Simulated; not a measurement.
# Magnetic order of EuIr₂ against temperature

EuIr₂, cubic, space group Fd3̄m (No. 227); a = 7.634 Å. Exchange couplings were calculated with the LDA+U functional (a plane-wave cutoff of 420 eV and 8 × 8 × 8 k-points), with U = 6 eV on Eu f, in the ferromagnetic state. A classical Heisenberg model with these couplings (pairs out to 11.3 Å, 432 spins in a periodic cell) was then sampled by Monte Carlo. The order parameter is 1 when all spins follow the pattern of the state that the couplings come from.

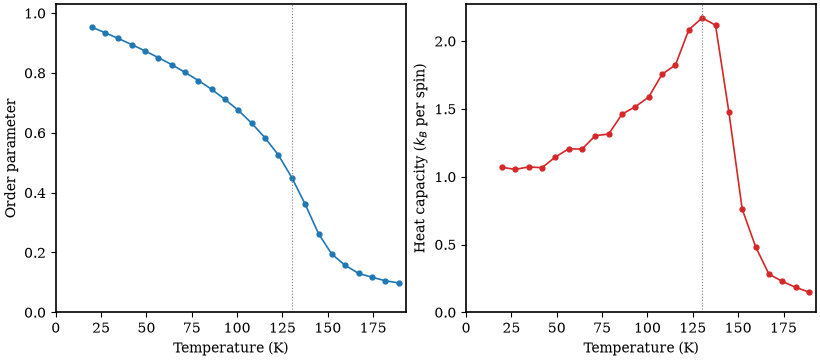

The heat capacity is highest at 130 K, and the order parameter falls through one half at 125 K. Mean-field theory with the same couplings gives 164 K, 26 % more: it leaves out fluctuations, and the small cell moves the peak down by a few per cent too. This is the order of the calculation; it isn't set against experiment here. The cell is a computed one from the Materials Project, not a measured one.

Cost of the run (SCF, exchange couplings and bands, from a saved state, LDA+U, spin-polarised, EuIr2, 6 atoms, k-mesh 8×8×8, cutoff 420 eV): 28 min of wall time on 4 threads of Arm Neoverse V2, shared host. The earlier runs whose files it reads are not counted.
